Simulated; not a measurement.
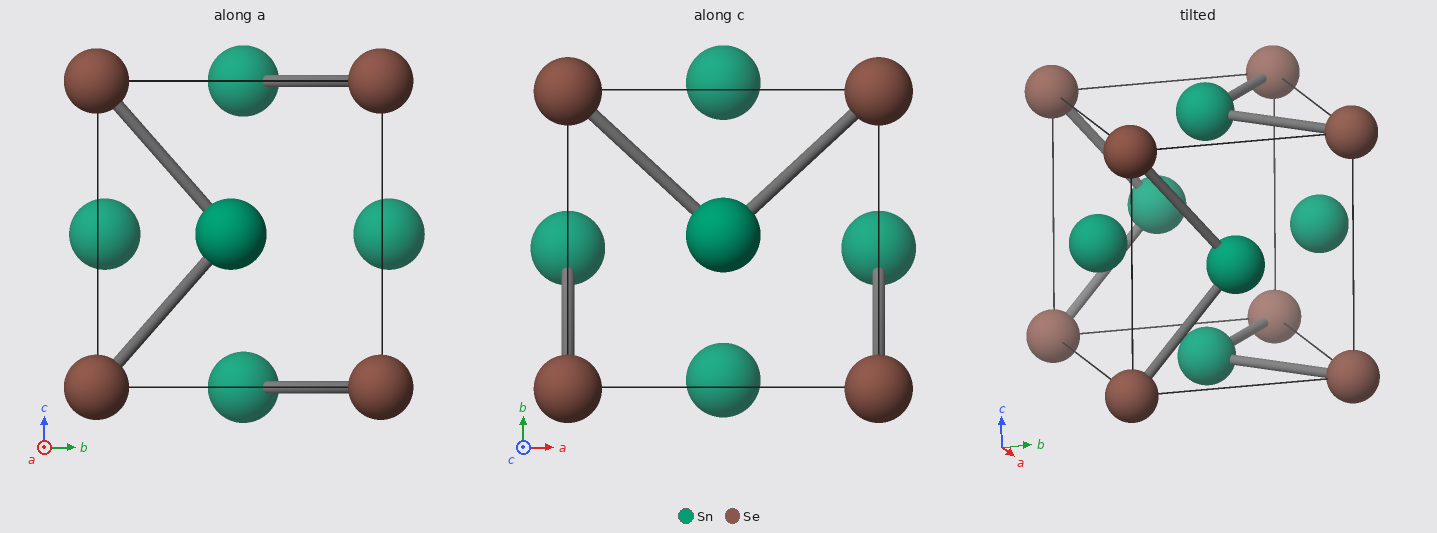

The figure gives a ball-and-stick picture of the atoms, viewed along the a axis, along the c axis and slightly off an axis. Lines trace the edges of the conventional unit cell. Cell: a = 4.841 Å, b = 4.632 Å, c = 4.992 Å, α = 90.00°, β = 91.16°, γ = 90.00°.

- The formula is Sn3Se.
- The structure has P2 (No. 3) symmetry and a primitive monoclinic lattice.
- With Z = 1, the cell contains 3 Sn, 1 Se.

Origin of the cell: a structure listed in the Materials Project. The cell was then strained or its atoms displaced on purpose. An electronic-structure calculation with the program was run on it.

At this level of theory the cell isn't at rest (stretched, at -4 GPa), so its distances can differ from those at equilibrium, the more so the softer the solid.

Time and hardware: the PBEsol single point behind this (4 atoms in its input) took 1.9 min of wall time on one thread (processor not recorded). The program was a development build.
